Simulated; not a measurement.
**C3H10BN: single points with varied inputs**

Aim: run C3H10BN under a spread of inputs, and see what each costs and gives.

Computed with an electronic-structure code, Gaussian basis. Level: the settings change from run to run.

## (1) The molecule

The geometry comes from an earlier relaxation with PBE0-D4 in a triple-zeta def2 set; it is a stationary point, not always the lowest conformer.

SMILES `CBCNC`, 15 atoms, charge 0, spin multiplicity 1.

Atoms are counted from 1 here; the program's logs count them from 0.

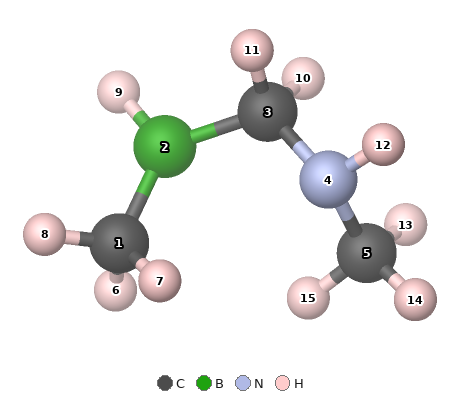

The geometry (carbon dark grey, boron green, nitrogen light blue, hydrogen pink); atoms are numbered from 1 in the order of the file.

## (2) B97M-V/cc-pVTZ

File in.yaml:

```yaml
crystal:
  periodic: [false, false, false]
  atoms:
    - {symbol: C, position_ang: [-1.602298, -0.264705, 1.077780]}
    - {symbol: B, position_ang: [-0.077889, -0.375962, 1.361351]}
    - {symbol: C, position_ang: [1.021324, -0.544928, 0.264395]}
    - {symbol: N, position_ang: [0.599007, -0.435453, -1.119566]}
    - {symbol: C, position_ang: [0.344223, 0.931153, -1.515893]}
    - {symbol: H, position_ang: [-1.903685, 0.771858, 1.290389]}
    - {symbol: H, position_ang: [-1.881613, -0.493440, 0.047915]}
    - {symbol: H, position_ang: [-2.192795, -0.873164, 1.769485]}
    - {symbol: H, position_ang: [0.312928, -0.363649, 2.500125]}
    - {symbol: H, position_ang: [1.896644, 0.090488, 0.507451]}
    - {symbol: H, position_ang: [1.383880, -1.571171, 0.449183]}
    - {symbol: H, position_ang: [1.303601, -0.830073, -1.728660]}
    - {symbol: H, position_ang: [1.194314, 1.612479, -1.337160]}
    - {symbol: H, position_ang: [0.091432, 0.970774, -2.577447]}
    - {symbol: H, position_ang: [-0.510975, 1.324996, -0.960047]}
basis:
  gaussian: {orbitals: cc-pVTZ}
hamiltonian: {xc: {name: B97M-V}}
```

Launch:

```bash
$ dft run in.yaml --threads 4 --pin off --events-out ev --progress --plain --max-ram 10444MiB
```

Standard output:

```text
Functional definition: B97M-V
  name "B97M-V"
  cite "Mardirossian & Head-Gordon, J. Chem. Phys. 142, 074111 (2015) doi:10.1063/1.4907719"
  cite "Becke, J. Chem. Phys. 107, 8554 (1997) doi:10.1063/1.475007"
  cite "Vydrov & Van Voorhis, J. Chem. Phys. 133, 244103 (2010) doi:10.1063/1.3521275"
  # Of w^i u^j: cxij and so on, Table III.
  parameter cx00 = 1.000
  parameter cx01 = 1.308
  parameter cx02 = 1.901
  parameter cx10 = 0.416
  parameter cx11 = 3.070
  parameter css00 = 1.000
  parameter css02 = -1.855
  parameter css10 = -5.668
  parameter css32 = -20.497
  parameter css42 = -20.364
  parameter cos00 = 1.000
  parameter cos01 = 1.573
  parameter cos03 = -6.298
  parameter cos10 = 2.535
  parameter cos32 = -6.427
  parameter b = 6.0
  parameter c = 0.01
  gx(w, u) = cx00 + cx01*u + cx02*u^2 + (cx10 + cx11*u)*w
  gss(w, u) = css00 + css02*u^2 + css10*w + (css32*w^3 + css42*w^4)*u^2
  gos(w, u) = cos00 + cos01*u + cos03*u^3 + cos10*w + cos32*w^3*u^2
  exchange = spin_sum(e_x_unif_s*gx(b97_w, b97_u_x))
  correlation = spin_sum(e_c_pw_mod_same_spin*gss(b97_w, b97_u_same))
      + integral(e_c_pw_mod_opposite_spin*gos(b97_w_opposite, b97_u_opposite)) + vv10(b, c)
1479 factors; their error is unknown
mean field evaluation 1: about -5428.8312 eV, gradient 7.5e1 eV
mean field evaluation 2: about -5412.4168 eV, gradient 1.1e2 eV
mean field evaluation 4: about -5442.0272 eV, gradient 6.6e0 eV
mean field evaluation 8: about -5442.1245 eV, gradient 4.7e-1 eV
mean field evaluation 16: about -5442.0876 eV, gradient 2.5e-3 eV
mean field -5442.08761410 eV, -199.9930310387 hartree, gradient 2.6e-5 eV, S^2 0.000000; 0 other end points of the search recorded, 0 dependent functions left out
reference -5442.08768035 eV, -199.9930334732 hartree; 20, 20 occupied and 270, 270 virtual orbitals, 1479 factors
Total energy: -5442.08768035 eV, -199.9930334732 hartree
```

It took 10 s on 4 threads of Arm Neoverse V1, shared host; peak memory 0.48 GiB.

## (3) r2SCAN/def2-TZVPP

Set apart from the defaults: atoms shaken by 0.08 Å, finite nuclei, D4 dispersion, high accuracy.

File in.yaml:

```yaml
crystal:
  periodic: [false, false, false]
  atoms:
    - {symbol: C, position_ang: [-1.550385, -0.273123, 1.084019]}
    - {symbol: B, position_ang: [-0.135071, -0.312161, 1.409548]}
    - {symbol: C, position_ang: [1.117250, -0.451092, 0.139386]}
    - {symbol: N, position_ang: [0.578712, -0.405085, -1.056519]}
    - {symbol: C, position_ang: [0.304464, 0.856781, -1.522695]}
    - {symbol: H, position_ang: [-1.972818, 0.750064, 1.285183]}
    - {symbol: H, position_ang: [-2.001222, -0.433436, -0.015865]}
    - {symbol: H, position_ang: [-2.177693, -0.978389, 1.538625]}
    - {symbol: H, position_ang: [0.378457, -0.329830, 2.506358]}
    - {symbol: H, position_ang: [1.903863, -0.017078, 0.667807]}
    - {symbol: H, position_ang: [1.304896, -1.588038, 0.517236]}
    - {symbol: H, position_ang: [1.337579, -0.761092, -1.801302]}
    - {symbol: H, position_ang: [1.223173, 1.710204, -1.376232]}
    - {symbol: H, position_ang: [0.051642, 0.874839, -2.482991]}
    - {symbol: H, position_ang: [-0.420153, 1.228180, -1.077987]}
basis:
  gaussian: {orbitals: def2-TZVPP, nuclear_model: gaussian}
hamiltonian: {xc: {name: r2SCAN}, dispersion: d4}
accuracy: high
output: {forces: true}
```

Launched as before.

Standard output:

```text
Functional definition: r2SCAN
  name "r2SCAN"
  cite "Furness, Kaplan, Ning, Perdew & Sun, J. Phys. Chem. Lett. 11, 8208 (2020) doi:10.1021/acs.jpclett.0c02405"
  cite "Furness, Kaplan, Ning, Perdew & Sun, J. Phys. Chem. Lett. 11, 9248 (2020) doi:10.1021/acs.jpclett.0c03077"
  parent r2scan
  parameter k0 = 0.174
  parameter k1 = 0.065
  parameter a1 = 4.9479
  exchange = r2scan_x(k0 = k0, k1 = k1, a1 = a1)
  correlation = r2scan_c
5391 factors; integrals over basis functions are off by at most 3.2e-8 eV
mean field evaluation 1: about -5416.1439 eV, gradient 9.1e1 eV
mean field evaluation 2: about -5387.0928 eV, gradient 1.4e2 eV
mean field evaluation 4: about -5435.0114 eV, gradient 9.7e0 eV
mean field evaluation 8: about -5435.2062 eV, gradient 7.9e-1 eV
mean field evaluation 16: about -5435.2078 eV, gradient 1.3e-4 eV
mean field -5435.20777867 eV, -199.7402017501 hartree, gradient 3.3e-8 eV, S^2 0.000000; 0 other end points of the search recorded, 0 dependent functions left out
the calculation of the forces begins
reference -5435.20777977 eV, -199.7402017903 hartree; 20, 20 occupied and 275, 275 virtual orbitals, 5391 factors
Total energy: -5435.27920712 eV, -199.7428266972 hartree
Atom 0 at    -1.550385    -0.273123     1.084019 Å, force    -4.021700     1.313121    -3.638907 eV/Å
Atom 1 at    -0.135071    -0.312161     1.409548 Å, force     4.830236    -0.443853    -1.591334 eV/Å
Atom 2 at     1.117250    -0.451092     0.139386 Å, force    -2.919798    -4.285428     8.703349 eV/Å
Atom 3 at     0.578712    -0.405085    -1.056519 Å, force     2.886965    -2.451411    -6.721004 eV/Å
Atom 4 at     0.304464     0.856781    -1.522695 Å, force     7.968051     1.564215    -0.679052 eV/Å
Atom 5 at    -1.972818     0.750064     1.285183 Å, force     0.298975    -0.719749     0.391475 eV/Å
Atom 6 at    -2.001222    -0.433436    -0.015865 Å, force     1.884610     0.389632     1.632353 eV/Å
Atom 7 at    -2.177693    -0.978389     1.538625 Å, force    -0.893577    -0.852534     1.662653 eV/Å
Atom 8 at     0.378457    -0.329830     2.506358 Å, force    -0.444786     0.070576    -0.084645 eV/Å
Atom 9 at     1.903863    -0.017078     0.667807 Å, force     2.255754     1.840825    -0.548908 eV/Å
Atom 10 at     1.304896    -1.588038     0.517236 Å, force    -0.434930     1.728153    -0.876220 eV/Å
Atom 11 at     1.337579    -0.761092    -1.801302 Å, force    -2.053548     0.304829     1.770709 eV/Å
Atom 12 at     1.223173     1.710204    -1.376232 Å, force    -1.854649    -1.940773    -0.377180 eV/Å
Atom 13 at     0.051642     0.874839    -2.482991 Å, force    -0.711025    -0.154785    -4.279751 eV/Å
Atom 14 at    -0.420153     1.228180    -1.077987 Å, force    -6.790576     3.637182     4.636463 eV/Å
Dipole moment:    -0.064227     0.043932    -0.113627 e Å
```

Run time: 32 s. Hardware: 4 threads of Arm Neoverse V1, shared host; peak memory 2.7 GiB.

Largest force 10.131 eV/Å, dipole 0.66 D.

## (4) SPW92/def2-mTZVPP

Set apart from the defaults: a point charge of -1.00 e beside it.

File in.yaml:

```yaml
crystal:
  periodic: [false, false, false]
  atoms:
    - {symbol: C, position_ang: [-1.602298, -0.264705, 1.077780]}
    - {symbol: B, position_ang: [-0.077889, -0.375962, 1.361351]}
    - {symbol: C, position_ang: [1.021324, -0.544928, 0.264395]}
    - {symbol: N, position_ang: [0.599007, -0.435453, -1.119566]}
    - {symbol: C, position_ang: [0.344223, 0.931153, -1.515893]}
    - {symbol: H, position_ang: [-1.903685, 0.771858, 1.290389]}
    - {symbol: H, position_ang: [-1.881613, -0.493440, 0.047915]}
    - {symbol: H, position_ang: [-2.192795, -0.873164, 1.769485]}
    - {symbol: H, position_ang: [0.312928, -0.363649, 2.500125]}
    - {symbol: H, position_ang: [1.896644, 0.090488, 0.507451]}
    - {symbol: H, position_ang: [1.383880, -1.571171, 0.449183]}
    - {symbol: H, position_ang: [1.303601, -0.830073, -1.728660]}
    - {symbol: H, position_ang: [1.194314, 1.612479, -1.337160]}
    - {symbol: H, position_ang: [0.091432, 0.970774, -2.577447]}
    - {symbol: H, position_ang: [-0.510975, 1.324996, -0.960047]}
basis:
  gaussian: {orbitals: def2-mTZVPP, point_charges: [{charge: -1.00, position_ang: [6.249, 0.371, -0.604]}]}
hamiltonian: {xc: {name: SPW92}}
```

The command is unchanged.

Standard output:

```text
Functional definition: SPW92
  name "SPW92"
  cite "Dirac, Proc. Camb. Phil. Soc. 26, 376 (1930) doi:10.1017/S0305004100016108"
  cite "Slater, Phys. Rev. 81, 385 (1951) doi:10.1103/PhysRev.81.385"
  cite "Perdew & Wang, Phys. Rev. B 45, 13244 (1992) doi:10.1103/PhysRevB.45.13244"
  exchange = slater_x
  correlation = pw_c
1460 factors; their error is unknown
mean field evaluation 1: about -5370.2478 eV, gradient 9.4e1 eV
mean field evaluation 2: about -5293.4272 eV, gradient 1.7e2 eV
mean field evaluation 4: about -5390.0692 eV, gradient 1.0e1 eV
mean field evaluation 8: about -5390.4111 eV, gradient 1.1e-1 eV
mean field evaluation 16: about -5390.3790 eV, gradient 4.6e-4 eV
mean field -5390.37900473 eV, -198.0927746938 hartree, gradient 2.7e-5 eV, S^2 0.000000; 0 other end points of the search recorded, 0 dependent functions left out
reference -5390.37904562 eV, -198.0927761963 hartree; 20, 20 occupied and 130, 130 virtual orbitals, 1460 factors
Total energy: -5390.37904562 eV, -198.0927761963 hartree
```

Wall time 0.8 s (4 threads of Arm Neoverse V1, shared host).

## (5) PBE0/def2-mTZVPP

This run has multiplicity 3, high accuracy.

in.yaml: that of step 4 with these lines changed.

```diff
@@ -19,3 +19,5 @@
 basis:
-  gaussian: {orbitals: def2-mTZVPP, point_charges: [{charge: -1.00, position_ang: [6.249, 0.371, -0.604]}]}
-hamiltonian: {xc: {name: SPW92}}
+  gaussian: {orbitals: def2-mTZVPP}
+magnetization: {spin_polarized: true, initial_magnetization: 2}
+hamiltonian: {xc: {name: PBE0}}
+accuracy: high
```

The command is unchanged.

Standard output:

```text
Functional definition: PBE0
  name "PBE0"
  cite "Adamo & Barone, J. Chem. Phys. 110, 6158 (1999) doi:10.1063/1.478522"
  cite "Perdew, Burke & Ernzerhof, Phys. Rev. Lett. 77, 3865 (1996) doi:10.1103/PhysRevLett.77.3865"
  parent pbe
  parameter a = 0.25
  parameter kappa = 0.804
  parameter beta = 0.06672455060314922
  exchange = (1 - a)*pbe_x(kappa = kappa, mu = beta*pi^2/3) + a*exact_x
  correlation = pbe_c(beta = beta)
3484 factors; integrals over basis functions are off by at most 2.0e-8 eV
mean field evaluation 1: about -5418.8332 eV, gradient 4.7e1 eV
mean field evaluation 2: about -5391.7423 eV, gradient 7.3e1 eV
mean field evaluation 4: about -5429.8295 eV, gradient 6.5e0 eV
mean field evaluation 8: about -5430.1787 eV, gradient 6.5e-1 eV
mean field evaluation 16: about -5430.2107 eV, gradient 2.1e-2 eV
mean field evaluation 32: about -5430.2107 eV, gradient 7.9e-7 eV
mean field -5430.21072846 eV, -199.5565635421 hartree, gradient 7.3e-8 eV, S^2 2.008038; 4 other end points of the search recorded, 0 dependent functions left out
reference -5430.21073194 eV, -199.5565636696 hartree; 21, 19 occupied and 129, 131 virtual orbitals, 3484 factors
Total energy: -5430.21073194 eV, -199.5565636696 hartree
```

Wall time 13 s (4 threads of Arm Neoverse V1, shared host); peak memory 0.96 GiB.

⟨S²⟩ 2.008.

## (6) wB97X-V/def2-TZVPD

This run has atoms shaken by 0.15 Å, a point charge of 2.00 e beside it.

File in.yaml:

```yaml
crystal:
  periodic: [false, false, false]
  atoms:
    - {symbol: C, position_ang: [-1.638936, -0.473969, 1.039641]}
    - {symbol: B, position_ang: [-0.178915, -0.542266, 1.398998]}
    - {symbol: C, position_ang: [1.099643, -0.658758, 0.276069]}
    - {symbol: N, position_ang: [0.471997, -0.478145, -1.134734]}
    - {symbol: C, position_ang: [0.401412, 1.025267, -1.787096]}
    - {symbol: H, position_ang: [-1.877166, 0.990182, 1.362563]}
    - {symbol: H, position_ang: [-2.082258, -0.442258, 0.196112]}
    - {symbol: H, position_ang: [-2.109802, -1.030602, 1.702971]}
    - {symbol: H, position_ang: [0.263834, -0.402792, 2.601045]}
    - {symbol: H, position_ang: [1.841662, 0.185101, 0.259889]}
    - {symbol: H, position_ang: [1.671662, -1.515250, 0.279720]}
    - {symbol: H, position_ang: [1.187514, -0.989548, -1.773963]}
    - {symbol: H, position_ang: [0.880863, 1.726251, -1.448435]}
    - {symbol: H, position_ang: [-0.179854, 0.940057, -2.437572]}
    - {symbol: H, position_ang: [-0.428529, 1.185022, -1.001487]}
basis:
  gaussian: {orbitals: def2-TZVPD, point_charges: [{charge: 2.00, position_ang: [5.491, 0.452, 0.950]}]}
hamiltonian: {xc: {name: wB97X-V}}
output: {forces: true}
```

Launched as before.

Standard output:

```text
Functional definition: wB97X-V
  name "wB97X-V"
  cite "Mardirossian & Head-Gordon, Phys. Chem. Chem. Phys. 16, 9904 (2014) doi:10.1039/C3CP54374A"
  cite "Becke, J. Chem. Phys. 107, 8554 (1997) doi:10.1063/1.475007"
  cite "Vydrov & Van Voorhis, J. Chem. Phys. 133, 244103 (2010) doi:10.1063/1.3521275"
  parameter omega = 0.3/bohr
  parameter cx = 0.167
  parameter cx1 = 0.603
  parameter cx2 = 1.194
  parameter css0 = 0.556
  parameter css1 = -0.257
  parameter cos0 = 1.219
  parameter cos1 = -1.850
  parameter b = 6.0
  parameter c = 0.01
  exchange = spin_sum(e_x_unif_sr(omega)*poly(b97_u_x, 1 - cx, cx1, cx2)) + cx*exact_x_sr(omega) + exact_x_lr(omega)
  correlation = spin_sum(e_c_pw_same_spin*poly(b97_u_same, css0, css1))
      + integral(e_c_pw_opposite_spin*poly(b97_u_opposite, cos0, cos1)) + vv10(b, c)
1376 factors; their error is unknown
595 factors; integrals over basis functions are off by at most 4.1e-6 eV
mean field evaluation 1: about -5427.6295 eV, gradient 5.3e1 eV
mean field evaluation 2: about -5430.3528 eV, gradient 4.2e1 eV
mean field evaluation 4: about -5434.2451 eV, gradient 3.1e0 eV
mean field evaluation 8: about -5434.2735 eV, gradient 8.8e-2 eV
mean field evaluation 16: about -5434.2311 eV, gradient 1.0e-3 eV
mean field -5434.23112571 eV, -199.7043104156 hartree, gradient 3.1e-5 eV, S^2 0.000000; 0 other end points of the search recorded, 0 dependent functions left out
the calculation of the forces begins
reference -5434.23112260 eV, -199.7043103015 hartree; 20, 20 occupied and 255, 255 virtual orbitals, 1376 factors
Total energy: -5434.23112260 eV, -199.7043103015 hartree
Atom 0 at    -1.638936    -0.473969     1.039641 Å, force     3.799623     6.347911     3.805158 eV/Å
Atom 1 at    -0.178915    -0.542266     1.398998 Å, force     3.579840     0.780005     0.333484 eV/Å
Atom 2 at     1.099643    -0.658758     0.276069 Å, force    -3.467792     3.932765    -1.891850 eV/Å
Atom 3 at     0.471997    -0.478145    -1.134734 Å, force     4.209602    -0.455277    -2.178713 eV/Å
Atom 4 at     0.401412     1.025267    -1.787096 Å, force    -0.822605    -9.086391    12.417966 eV/Å
Atom 5 at    -1.877166     0.990182     1.362563 Å, force     0.808928    -4.242851    -0.322918 eV/Å
Atom 6 at    -2.082258    -0.442258     0.196112 Å, force    -2.416191    -0.395260    -6.477790 eV/Å
Atom 7 at    -2.109802    -1.030602     1.702971 Å, force    -3.005826    -2.158294     3.541444 eV/Å
Atom 8 at     0.263834    -0.402792     2.601045 Å, force    -0.861127    -0.426159    -1.345799 eV/Å
Atom 9 at     1.841662     0.185101     0.259889 Å, force     0.407993     0.218580     1.053857 eV/Å
Atom 10 at     1.671662    -1.515250     0.279720 Å, force     0.887849    -2.512149     0.154114 eV/Å
Atom 11 at     1.187514    -0.989548    -1.773963 Å, force    -1.834543     0.826751     1.115100 eV/Å
Atom 12 at     0.880863     1.726251    -1.448435 Å, force     6.876271     7.358875     2.319081 eV/Å
Atom 13 at    -0.179854     0.940057    -2.437572 Å, force    -7.722362    -0.867194   -11.568761 eV/Å
Atom 14 at    -0.428529     1.185022    -1.001487 Å, force     0.302864     0.763141    -0.874180 eV/Å
Dipole moment:    -0.855616    -0.006178    -0.214190 e Å
```

It took 14 s on 4 threads of Arm Neoverse V1, shared host; peak memory 1.1 GiB.

Largest force 15.409 eV/Å, dipole 4.24 D.

## (7) wB97/aug-pcseg-2

Options: finite nuclei.

File in.yaml:

```yaml
crystal:
  periodic: [false, false, false]
  atoms:
    - {symbol: C, position_ang: [-1.602298, -0.264705, 1.077780]}
    - {symbol: B, position_ang: [-0.077889, -0.375962, 1.361351]}
    - {symbol: C, position_ang: [1.021324, -0.544928, 0.264395]}
    - {symbol: N, position_ang: [0.599007, -0.435453, -1.119566]}
    - {symbol: C, position_ang: [0.344223, 0.931153, -1.515893]}
    - {symbol: H, position_ang: [-1.903685, 0.771858, 1.290389]}
    - {symbol: H, position_ang: [-1.881613, -0.493440, 0.047915]}
    - {symbol: H, position_ang: [-2.192795, -0.873164, 1.769485]}
    - {symbol: H, position_ang: [0.312928, -0.363649, 2.500125]}
    - {symbol: H, position_ang: [1.896644, 0.090488, 0.507451]}
    - {symbol: H, position_ang: [1.383880, -1.571171, 0.449183]}
    - {symbol: H, position_ang: [1.303601, -0.830073, -1.728660]}
    - {symbol: H, position_ang: [1.194314, 1.612479, -1.337160]}
    - {symbol: H, position_ang: [0.091432, 0.970774, -2.577447]}
    - {symbol: H, position_ang: [-0.510975, 1.324996, -0.960047]}
basis:
  gaussian: {orbitals: aug-pcseg-2, nuclear_model: gaussian}
hamiltonian: {xc: {name: wB97}}
output: {forces: true}
```

The command is unchanged.

Standard output:

```text
Functional definition: wB97
  name "wB97"
  cite "Chai & Head-Gordon, J. Chem. Phys. 128, 084106 (2008) doi:10.1063/1.2834918"
  cite "Becke, J. Chem. Phys. 107, 8554 (1997) doi:10.1063/1.475007"
  parameter omega = 0.4/bohr
  parameter cx1 = 1.13116
  parameter cx2 = -2.74915
  parameter cx3 = 12.0900
  parameter cx4 = -5.71642
  parameter css1 = -2.55352
  parameter css2 = 11.8926
  parameter css3 = -26.9452
  parameter css4 = 17.0927
  parameter cos1 = 3.99051
  parameter cos2 = -17.0066
  parameter cos3 = 1.07292
  parameter cos4 = 8.88211
  # The coefficients of nought are those of the uniform gas.
  exchange = spin_sum(e_x_unif_sr(omega)*poly(b97_u_x, 1, cx1, cx2, cx3, cx4)) + exact_x_lr(omega)
  correlation = spin_sum(e_c_pw_same_spin*poly(b97_u_same, 1, css1, css2, css3, css4))
      + integral(e_c_pw_opposite_spin*poly(b97_u_opposite, 1, cos1, cos2, cos3, cos4))
1606 factors; their error is unknown
1058 factors; integrals over basis functions are off by at most 2.3e-5 eV
mean field evaluation 1: about -5434.2453 eV, gradient 5.5e1 eV
mean field evaluation 2: about -5437.3720 eV, gradient 4.2e1 eV
mean field evaluation 4: about -5441.1547 eV, gradient 2.2e0 eV
mean field evaluation 8: about -5441.1666 eV, gradient 8.0e-2 eV
mean field evaluation 16: about -5441.0878 eV, gradient 2.3e-4 eV
mean field -5441.08783743 eV, -199.9562899236 hartree, gradient 3.3e-5 eV, S^2 0.000000; 0 other end points of the search recorded, 0 dependent functions left out
the calculation of the forces begins
reference -5441.08781780 eV, -199.9562892025 hartree; 20, 20 occupied and 440, 440 virtual orbitals, 1606 factors
Total energy: -5441.08781780 eV, -199.9562892025 hartree
Atom 0 at    -1.602298    -0.264705     1.077780 Å, force    -0.265025     0.066122     0.003781 eV/Å
Atom 1 at    -0.077889    -0.375962     1.361351 Å, force     0.044247     0.011822     0.169650 eV/Å
Atom 2 at     1.021324    -0.544928     0.264395 Å, force     0.297701    -0.113929     0.117733 eV/Å
Atom 3 at     0.599007    -0.435453    -1.119566 Å, force     0.119206    -0.151406    -0.173508 eV/Å
Atom 4 at     0.344223     0.931153    -1.515893 Å, force    -0.051342     0.226462    -0.090328 eV/Å
Atom 5 at    -1.903685     0.771858     1.290389 Å, force     0.032436    -0.061310    -0.024781 eV/Å
Atom 6 at    -1.881613    -0.493440     0.047915 Å, force     0.010632     0.002998     0.015489 eV/Å
Atom 7 at    -2.192795    -0.873164     1.769485 Å, force     0.032897     0.018990    -0.046685 eV/Å
Atom 8 at     0.312928    -0.363649     2.500125 Å, force     0.002786     0.002071     0.018791 eV/Å
Atom 9 at     1.896644     0.090488     0.507451 Å, force    -0.078165    -0.025941    -0.056588 eV/Å
Atom 10 at     1.383880    -1.571171     0.449183 Å, force    -0.031829     0.069121    -0.021949 eV/Å
Atom 11 at     1.303601    -0.830073    -1.728660 Å, force    -0.074511     0.016206     0.047122 eV/Å
Atom 12 at     1.194314     1.612479    -1.337160 Å, force    -0.028792    -0.065891     0.004852 eV/Å
Atom 13 at     0.091432     0.970774    -2.577447 Å, force     0.004328     0.007099     0.030302 eV/Å
Atom 14 at    -0.510975     1.324996    -0.960047 Å, force    -0.014569    -0.002416     0.006118 eV/Å
Dipole moment:     0.162964     0.071974    -0.088719 e Å
```

It took 23 s on 4 threads of Arm Neoverse V1, shared host; peak memory 2.1 GiB.

Largest force 0.340 eV/Å, dipole 0.96 D.

(Part 1 of 2 ends here.)
